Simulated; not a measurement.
# BaTiO₃: n-type power factor against doping

BaTiO₃ (space group R3m, No. 160), with a = 5.635 Å and c = 6.925 Å, at 300 K. Bands from the unnamed code (r²SCAN, 12 × 12 × 12 k-points) were interpolated to a fine mesh. The Boltzmann equation is solved for rigid bands with a constant relaxation time τ. The cell was relaxed with PBEsol.

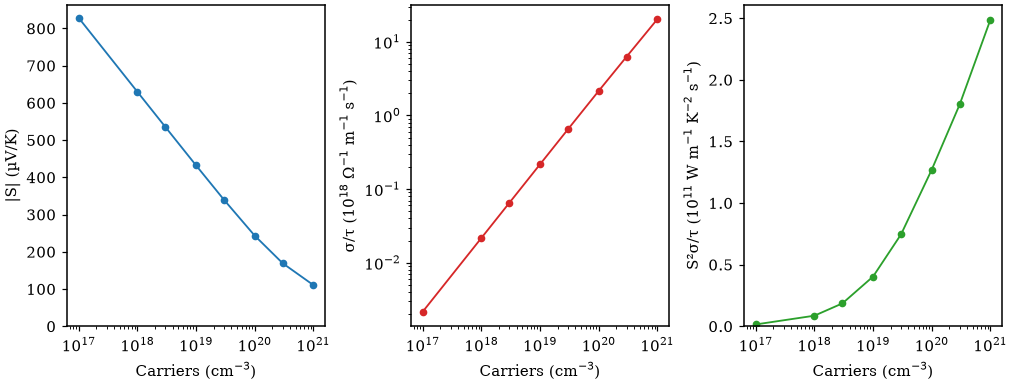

More electrons conduct better but lower |S|; S²σ weighs the two. Here S²σ/τ still rises at 10²¹ cm⁻³, the heaviest doping shown, where |S| is 111 µV/K. To turn this into a power factor one needs τ, which these bands don't give: with τ = 10 fs it would be 25 µW cm⁻¹ K⁻². Dopants may not dissolve in such amounts.

Values given without a source come from calculations.

Wall times in the study that this comes from, which may hold more runs than are used here (unnamed code, r2SCAN, BaTiO3, 5 atoms, k-mesh 6×6×6, cutoff 600 eV), all on 4 threads of Arm Neoverse V1, shared host:

| run | dense mesh | runs | wall time |
| --- | --- | --- | --- |
| SCF | – | 1 | 5.8 s |
| SCF, dense-mesh levels and bands, from a saved state | 12×12×12 | 1 | 23 s |
| SCF and states at listed k-points, from a saved state | – | 3 | 5.2 to 19 s each |

Each time is that of one step. Some steps read the files of earlier runs, which need not all be listed here.
